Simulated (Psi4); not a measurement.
# A workflow on CH2N2 (cyanamide)

Wanted: a structure relaxation (SVWN-RPA/6-311G**), then vibrational wavenumbers (SVWN-RPA/6-311G**), then a single-point energy (FNO-CCSD(T)/cc-pVTZ), then the excited states (TD-SVWN-RPA/6-311G**) of CH2N2 (cyanamide). 

The results are computed with Psi4 1.11.

**Experimental background.**

NIST CCCBDB quotes, for the gas: dipole moment 4.32 D.

How close the calculation comes is told below.

### Step 1. The system as given

CH2N2: 5 atoms, total charge 0, spin state singlet. As SMILES, `N#CN`. Geometry: relaxed at PBE0-D4/def2-TZVP. The run starts from this shape.

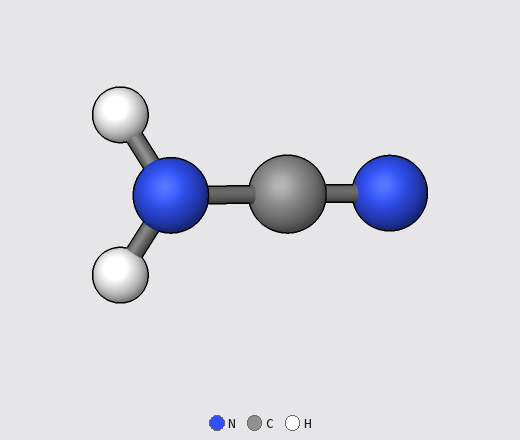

Viewed from a chosen angle; nitrogen blue, carbon grey, hydrogen white.

### Step 2. A structure relaxation at SVWN-RPA/6-311G(d,p) (density fitting) (run 1)

File input.in:

```
memory 1.6 GB

molecule system {
  N      0.447810    -1.270520     1.345510
  C      0.216740    -0.523780     0.496350
  N     -0.007960     0.313840    -0.518670
  H     -0.900000     0.205110    -0.976640
  H      0.243420     1.275350    -0.346570
  units angstrom
  symmetry c1
}

set {
  geom_maxiter 60
}

result, w = optimize("svwn/6-311G**", return_wfn=True)
print_variables()
```

On the command line:

```console
$ psi4 -i input.in -o input.out -n 1
```

input.out:

```text
[...]
  Running in c1 symmetry.
[...]
  Nuclear repulsion =   59.596520300164052
[...]
  Multiplicity = 1
[...]
  Nalpha       = 11
  Nbeta        = 11
[...]
    Number of basis functions: 66
[...]
   @DF-RKS iter   1:  -147.67823879162660   -7.83630e-02   1.35794e-02 ADIIS/DIIS
[...]
   @DF-RKS iter   8:  -148.01357185296430   -7.95808e-13   2.94396e-09 DIIS
[...]
    Orbital Energies [Eh]
    ---------------------
    Doubly Occupied:
       1A    -13.932370     2A    -13.853813     3A     -9.853964
       4A     -0.904499     5A     -0.817733     6A     -0.578384
       7A     -0.538414     8A     -0.382198     9A     -0.319752
      10A     -0.317893    11A     -0.256792
[...]
  @DF-RKS Final Energy:  -148.01357185296430
   => Energetics <=
    Nuclear Repulsion Energy =             59.4870991237855904
    One-Electron Energy =                -318.3294416579385029
    Two-Electron Energy =                 129.9136806172332967
    DFT Exchange-Correlation Energy =     -19.0849099360446850
    Empirical Dispersion Energy =           0.0000000000000000
    VV10 Nonlocal Energy =                  0.0000000000000000
    Total Energy =                       -148.0135718529643043
[...]
 Multipole Moments:
 ------------------------------------------------------------------------------------
     Multipole            Electronic (a.u.)      Nuclear  (a.u.)        Total (a.u.)
 ------------------------------------------------------------------------------------
 L = 1.  Multiply by 2.5417464519 to convert [e a0] to [Debye]
 Dipole X            :          0.3113005           -0.9491895           -0.6378890
 Dipole Y            :         -0.8478540            2.2065066            1.3586525
 Dipole Z            :          0.8752542           -2.0254935           -1.1502393
 Magnitude           :                                                    1.8910023
[...]
  -Total Gradient:
     Atom            X                  Y                   Z
    ------   -----------------  -----------------  -----------------
       1        0.000063514139    -0.000058718626    -0.000015060709
       2       -0.000112165704     0.000112007865     0.000012422810
       3        0.000087986889    -0.000119127637     0.000043034987
       4        0.000010198183     0.000063273774    -0.000007298113
       5       -0.000049797762     0.000007125100    -0.000040367756
[...]
    Final optimized geometry and variables:
    Molecular point group: c1
    Full point group: C1
    Geometry (in Angstrom), charge = 0, multiplicity = 1:
    N            0.272630383768    -0.849749854292     0.948661371941
    C            0.025186950300    -0.088652698545     0.104875770494
    N           -0.221354421137     0.756343417720    -0.883047968602
    H           -1.088400049343     0.631729086524    -1.401023987422
    H            0.076057162099     1.721665154043    -0.759369452844
  Variable Map:
  ----------------------------------------------------------------------------
  "CURRENT ENERGY"              =>    -148.013571852964
  "CURRENT REFERENCE ENERGY"    =>    -148.013571852964
  "DD SOLVATION ENERGY"         =>       0.000000000000
[...]
```

The script printed:

```text
Optimizer: Optimization complete!
```

Run time: 9.3 s. Hardware: 1 thread of Intel Xeon 6975P-C (Granite Rapids), shared host; peak memory 0.3 GiB.

Step by step:

```tsv
step	energy from the first frame kept (eV)	largest force (eV/Å)
0	0.0000	1.2523
1	-0.0125	0.3196
2	-0.0137	0.0629
3	-0.0140	0.0331
4	-0.0141	0.0082
```

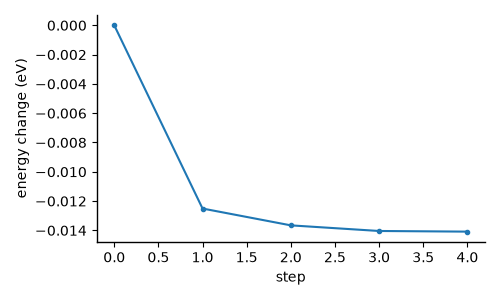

Energy along the run.

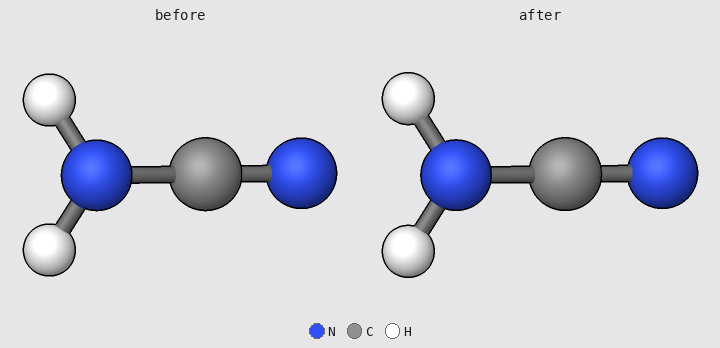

Before and after, at one scale.

After the run. Bond lengths: N1–C2 1.163 Å, C2–N3 1.323 Å, N3–H4 1.018 Å, N3–H5 1.018 Å. Angles: N1–C2–N3 177.9°, C2–N3–H4 117.4°, C2–N3–H5 117.4°, H4–N3–H5 115.3°.

### Step 3. Vibrational wavenumbers at SVWN-RPA/6-311G(d,p) (run 2)

File calc.inp:

```
memory 1600 MB

molecule mol {
  0 1
  N      0.465350    -1.282615     1.334198
  C      0.217906    -0.521518     0.490412
  N     -0.028635     0.323478    -0.497511
  H     -0.895681     0.198864    -1.015487
  H      0.268777     1.288800    -0.373833
}

set t 298.15
set rotational_symmetry_number 1
set scf_type pk

e_tot, wfn = freq("svwn/6-311G**", return_wfn=True)
```

On the command line:

```console
$ psi4 -n 1 calc.inp calc.out
```

calc.out, cut to the lines that bear on the results:

```text
[...]
  Running in c1 symmetry.
[...]
  Nuclear repulsion =   59.487102719648021
[...]
  Multiplicity = 1
[...]
  Nalpha       = 11
  Nbeta        = 11
[...]
    Number of basis functions: 66
[...]
   @RKS iter   1:  -147.67924800756910   -8.31071e-02   1.35314e-02 ADIIS/DIIS
[...]
  -Total Gradient:
     Atom            X                  Y                   Z
    ------   -----------------  -----------------  -----------------
       1        0.000065630553    -0.000064669895    -0.000008674431
       2       -0.000115451628     0.000116688297     0.000010076994
       3        0.000092789696    -0.000119281276     0.000034786450
       4        0.000007850121     0.000063452857    -0.000005460393
       5       -0.000051083104     0.000008370394    -0.000037997524
[...]
   @RKS iter  11:  -148.01355179218839   -4.74643e-12   9.04321e-09 DIIS
[...]
    Orbital Energies [Eh]
    ---------------------
    Doubly Occupied:
       1A    -13.932367     2A    -13.853804     3A     -9.853960
[...]
  @RKS Final Energy:  -148.01355179218839
   => Energetics <=
    Nuclear Repulsion Energy =             59.4871027196480213
    One-Electron Energy =                -318.3294997983346661
    Two-Electron Energy =                 129.9137619360565736
    DFT Exchange-Correlation Energy =     -19.0849166495583340
    Empirical Dispersion Energy =           0.0000000000000000
    VV10 Nonlocal Energy =                  0.0000000000000000
    Total Energy =                       -148.0135517921883945
[...]
 Multipole Moments:
 ------------------------------------------------------------------------------------
     Multipole            Electronic (a.u.)      Nuclear  (a.u.)        Total (a.u.)
 ------------------------------------------------------------------------------------
[...]
  ==> Harmonic Vibrational Analysis <==
[...]
  Freq [cm^-1]                 391.8014            410.9236            531.1322
[...]
  IR activ [km/mol]            261.8194             0.0790             13.9127
[...]
  Freq [cm^-1]                1121.1044           1128.8080           1552.4581
[...]
  IR activ [km/mol]             2.0571              7.4632             59.5914
[...]
  Freq [cm^-1]                2341.2267           3497.3401           3593.2993
[...]
  IR activ [km/mol]            107.2492            58.0050             86.6968
[...]
  Total E_0, Enthalpy at 0 [K]                                                         -147.98036323 [Eh]
[...]
```

On the terminal:

```text
Warning: used thermodynamics relations inappropriate for low-frequency modes: ['391.8014' '410.9236' '531.1322']
```

Wall time 27 s (1 thread of Intel Xeon 6975P-C (Granite Rapids), shared host); peak memory 0.32 GiB.

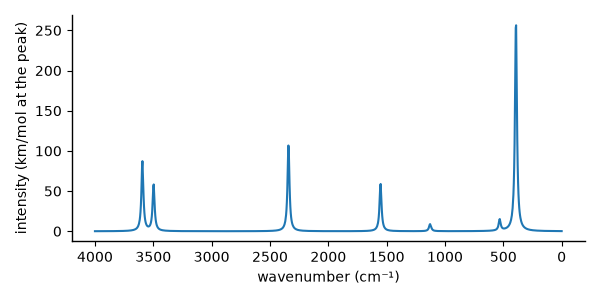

Harmonic infrared spectrum, unscaled, lines broadened by 10 cm⁻¹.

### Step 4. The energy at FNO-CCSD(T)/cc-pVTZ (run 3)

File ch2n2.py:

```python
import psi4

psi4.set_memory('1600 MB')
psi4.set_num_threads(1)
psi4.core.set_output_file('psi4.out', False)

molecule = psi4.geometry("""
0 1
N      0.465350    -1.282615     1.334198
C      0.217906    -0.521518     0.490412
N     -0.028635     0.323478    -0.497511
H     -0.895681     0.198864    -1.015487
H      0.268777     1.288800    -0.373833
""")

psi4.set_options(dict(scf_type='pk', freeze_core='true'))

result = psi4.energy("fno-ccsd(t)/cc-pVTZ")
print(f'total energy {result:.8f} hartree = {result * 27.211386:.5f} eV')
for k, v in sorted(psi4.core.scalar_variables().items()):
    print(f'{k:45s} {v:18.10f}')
```

On the command line:

```console
$ python ch2n2.py
```

psi4.out:

```text
[...]
  Running in c1 symmetry.
[...]
  Nuclear repulsion =   59.487102719648021
[...]
  Multiplicity = 1
[...]
  Nalpha       = 11
  Nbeta        = 11
[...]
    Number of basis functions: 118
[...]
   @RHF iter   1:  -147.84383921802043   -7.73097e-01   4.19172e-03 DIIS/ADIIS
[...]
   @RHF iter  12:  -147.96533933399860   -8.27072e-12   5.87652e-09 DIIS
[...]
    Orbital Energies [Eh]
    ---------------------
    Doubly Occupied:
       1A    -15.628799     2A    -15.557883     3A    -11.304209
       4A     -1.282814     5A     -1.183758     6A     -0.804030
       7A     -0.745799     8A     -0.576312     9A     -0.552245
      10A     -0.459011    11A     -0.408412
[...]
  @RHF Final Energy:  -147.96533933399860
   => Energetics <=
    Nuclear Repulsion Energy =             59.4871027196480213
    One-Electron Energy =                -317.8983365815449815
    Two-Electron Energy =                 110.4458945278983464
    Total Energy =                       -147.9653393339985996
[...]
 Multipole Moments:
 ------------------------------------------------------------------------------------
     Multipole            Electronic (a.u.)      Nuclear  (a.u.)        Total (a.u.)
 ------------------------------------------------------------------------------------
 L = 1.  Multiply by 2.5417464519 to convert [e a0] to [Debye]
 Dipole X            :          0.3077373           -0.9491894           -0.6414521
 Dipole Y            :         -0.8187793            2.2065069            1.3877276
 Dipole Z            :          0.8323312           -2.0254933           -1.1931622
 Magnitude           :                                                    1.9393000
[...]
      * MP2 total energy:                   -148.516378521911
[...]
      * MP2 total energy:                   -148.516378521911
[...]
      * MP3 total energy:                   -148.518069422254
[...]
      * CCSD total energy:                  -148.522662880608
[...]
      * CCSD(T) total energy                -148.549312427761
[...]
```

Run time: 41 s. Hardware: 1 thread of Intel Xeon 6975P-C (Granite Rapids), shared host; peak memory 1.6 GiB.

### Step 5. The vertical excitations at TD-SVWN-RPA/6-311G(d,p) (density fitting, save jk yes) (run 4)

File ch2n2.xyz:

```xyz
5
CH2N2
N      0.465350    -1.282615     1.334198
C      0.217906    -0.521518     0.490412
N     -0.028635     0.323478    -0.497511
H     -0.895681     0.198864    -1.015487
H      0.268777     1.288800    -0.373833
```

File calc.py:

```python
import psi4

psi4.set_memory('1600 MB')
psi4.set_num_threads(1)
psi4.set_output_file('run.log', False)

with open('ch2n2.xyz') as f:
    atoms = ''.join(f.readlines()[2:])
molecule = psi4.geometry('0 1\n' + atoms + '')

psi4.set_options(dict(basis='6-311G**', reference='rks', save_jk=True))

from psi4.driver.procrouting.response.scf_response import tdscf_excitations
e, wfn = psi4.energy("svwn", return_wfn=True)
states = tdscf_excitations(wfn, states=4, tda=False)
for k, s in enumerate(states, 1):
    print(f"root {k}: {s['EXCITATION ENERGY'] * 27.211386:.4f} eV  f = {s['OSCILLATOR STRENGTH (LEN)']:.4f}  {s['SYMMETRY']}")
print('E =', round(e, 9))
```

On the command line:

```console
$ python calc.py
```

run.log, cut to the lines that bear on the results:

```text
[...]
  Running in c1 symmetry.
[...]
  Nuclear repulsion =   59.487102719648021
[...]
  Multiplicity = 1
[...]
  Nalpha       = 11
  Nbeta        = 11
[...]
    Number of basis functions: 66
[...]
   @DF-RKS iter   1:  -147.67927159307260   -8.31183e-02   1.35314e-02 ADIIS/DIIS
[...]
   @DF-RKS iter   9:  -148.01357185230131   -6.77844e-09   4.74991e-07 DIIS
[...]
  @DF-RKS Final Energy:  -148.01357185230131
   => Energetics <=
    Nuclear Repulsion Energy =             59.4871027196480213
    One-Electron Energy =                -318.3295168584321004
    Two-Electron Energy =                 129.9137571458480807
    DFT Exchange-Correlation Energy =     -19.0849148593653197
    Empirical Dispersion Energy =           0.0000000000000000
    VV10 Nonlocal Energy =                  0.0000000000000000
    Total Energy =                       -148.0135718523013111
[...]
 Multipole Moments:
 ------------------------------------------------------------------------------------
     Multipole            Electronic (a.u.)      Nuclear  (a.u.)        Total (a.u.)
 ------------------------------------------------------------------------------------
 L = 1.  Multiply by 2.5417464519 to convert [e a0] to [Debye]
 Dipole X            :          0.3113019           -0.9491894           -0.6378874
 Dipole Y            :         -0.8478595            2.2065069            1.3586473
 Dipole Z            :          0.8752602           -2.0254933           -1.1502332
 Magnitude           :                                                    1.8909943
[...]
**********                               WARNING                                **********
**********       The names of excited state variables changed between 1.5       **********
[...]
**********                               WARNING                                **********
**********  Length-gauge rotatory strengths are **NOT** gauge-origin invariant  **********
[...]
                                    Excitation Energy         Total Energy        Oscillator Strength             Rotatory Strength
[...]
Excited State    1 (1 A):   0.22851 au   199.40 nm f = 0.0023
[...]
Excited State    2 (1 A):   0.22887 au   199.08 nm f = 0.0006
[...]
Excited State    3 (1 A):   0.28661 au   158.97 nm f = 0.0000
[...]
Excited State    4 (1 A):   0.28722 au   158.63 nm f = 0.0055
[...]
```

The script printed:

```text
root 1: 6.2180 eV  f = 0.0023  A
root 2: 6.2279 eV  f = 0.0006  A
root 3: 7.7990 eV  f = 0.0000  A
root 4: 7.8158 eV  f = 0.0055  A
E = -148.013571852
```

Wall time 6.3 s (1 thread of Intel Xeon 6975P-C (Granite Rapids), shared host); peak memory 0.26 GiB.

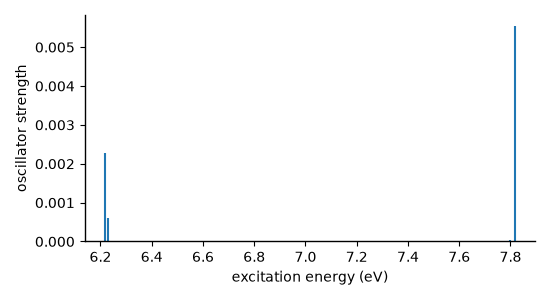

Vertical excitations as sticks.

The roots found:

```tsv
excited state	energy (eV)	strength	label
1	6.218	0.0023	A 1
2	6.228	0.0006	A 1
3	7.799	0.0001	A 1
4	7.816	0.0056	A 1
```

### Step 6. Results

| quantity | value |
| --- | --- |
| run 1, SVWN-RPA/6-311G**: total energy at the end | -148.01357 Eh |
| run 1, SVWN-RPA/6-311G**: dipole moment | 4.81 D |
| run 1, SVWN-RPA/6-311G**: HOMO energy | -6.99 eV |
| run 1, SVWN-RPA/6-311G**: LUMO energy | -0.92 eV |
| run 1, SVWN-RPA/6-311G**: HOMO–LUMO gap | 6.07 eV |
| run 2, SVWN-RPA/6-311G**: total energy | -148.01355 Eh |
| run 2, SVWN-RPA/6-311G**: lowest harmonic wavenumber | 392 cm⁻¹ |
| run 2, SVWN-RPA/6-311G**: highest harmonic wavenumber | 3593 cm⁻¹ |
| run 2, SVWN-RPA/6-311G**: zero-point energy | 87.1 kJ/mol |
| run 2, SVWN-RPA/6-311G**: ideal-gas entropy at 298.15 K (symmetry number 1 as used) | 59.6 cal/(mol K) |
| run 3, FNO-CCSD(T)/cc-pVTZ: total energy | -148.54931 Eh |
| run 3, FNO-CCSD(T)/cc-pVTZ: HOMO energy (Hartree–Fock orbitals) | -11.11 eV |
| run 3, FNO-CCSD(T)/cc-pVTZ: LUMO energy (Hartree–Fock orbitals) | 2.84 eV |
| run 3, FNO-CCSD(T)/cc-pVTZ: HOMO–LUMO gap (Hartree–Fock orbitals) | 13.96 eV |
| run 3, FNO-CCSD(T)/cc-pVTZ: correlation energy (3 core orbitals frozen) | -584.0 mEh |
| run 3, FNO-CCSD(T)/cc-pVTZ: (T) correction | -26.65 mEh |
| run 3, FNO-CCSD(T)/cc-pVTZ: T1 diagnostic | 0.014 |
| run 4, TD-SVWN-RPA/6-311G**: ground-state or mean-field energy | -148.01357 Eh |
| run 4, TD-SVWN-RPA/6-311G**: dipole moment (SVWN-RPA Kohn–Sham density) | 4.81 D |
| run 4, TD-SVWN-RPA/6-311G**: HOMO energy (SVWN-RPA Kohn–Sham orbitals) | -6.99 eV |
| run 4, TD-SVWN-RPA/6-311G**: LUMO energy (SVWN-RPA Kohn–Sham orbitals) | -0.92 eV |
| run 4, TD-SVWN-RPA/6-311G**: HOMO–LUMO gap (SVWN-RPA Kohn–Sham orbitals) | 6.07 eV |
| run 4, TD-SVWN-RPA/6-311G**: lowest excitation energy | 6.22 eV |

**Reading.** The optimisation (run 1, SVWN-RPA/6-311G**) took 5 steps and changed the energy by -0.014 eV. All 9 modes (run 2, SVWN-RPA/6-311G**) are real, so the shape is a minimum at this level. At SVWN-RPA/6-311G**: Experiment gives 4.32 D for the dipole moment (NIST CCCBDB), so the computed value is 0.49 D (11 %) too high. The triples (run 3, FNO-CCSD(T)/cc-pVTZ) make up 4.6 % of the correlation energy. The basis has no diffuse functions, so Rydberg states are missing or pushed up, and the true lowest state may lie lower. Roots above 7.0 eV lie over the negative of the HOMO energy, where those of Rydberg kind are poorly described; valence roots are less touched.
